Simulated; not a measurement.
# ε₂ of BeSe: PBE, LDA and r²SCAN compared

BeSe (space group F4̄3m, No. 216), with a = 5.070 Å. The same cell was run with PBE, LDA and r²SCAN on 10 × 10 × 10 k-points, for independent particles. The plot shows ε₂.

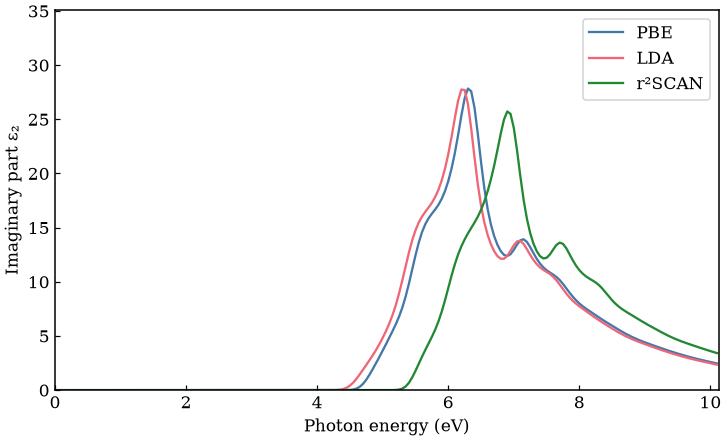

| functional | smallest vertical gap (eV) | ε∞ | one peak of ε₂ (eV) |
| --- | --- | --- | --- |
| PBE | 4.69 | 6.52 | 6.3 |
| LDA | 4.49 | 6.68 | 6.2 |
| r²SCAN | 5.47 | 5.84 | 6.9 |

r²SCAN opens the widest vertical gap, 5.47 eV, 0.98 eV more than LDA, and has the lowest ε∞. Moved up by 0.70 eV, the curve of LDA stays within 8 % of the tallest peak from that of r²SCAN. Small bumps can be left over from the k-mesh. The attraction between electron and hole is left out; it would move strength to lower energies. Local fields are left out. With PBE the smallest gap of all, 2.54 eV on the mesh, is indirect; the weak absorption that sets in there needs phonons and is missing here. All of these functionals as a rule give too small a gap.

Values given without a source come from calculations.

What the underlying runs cost (SCF and optical response, BeSe, 2 atoms, k-mesh 8×8×8, dense mesh 10×10×10), all on 4 threads of Arm Neoverse V1, shared host:

| level | cutoff | wall time |
| --- | --- | --- |
| PBE | 420 eV | 6.6 s |
| LDA | 420 eV | 6.6 s |
| r2SCAN | 500 eV | 11 s |
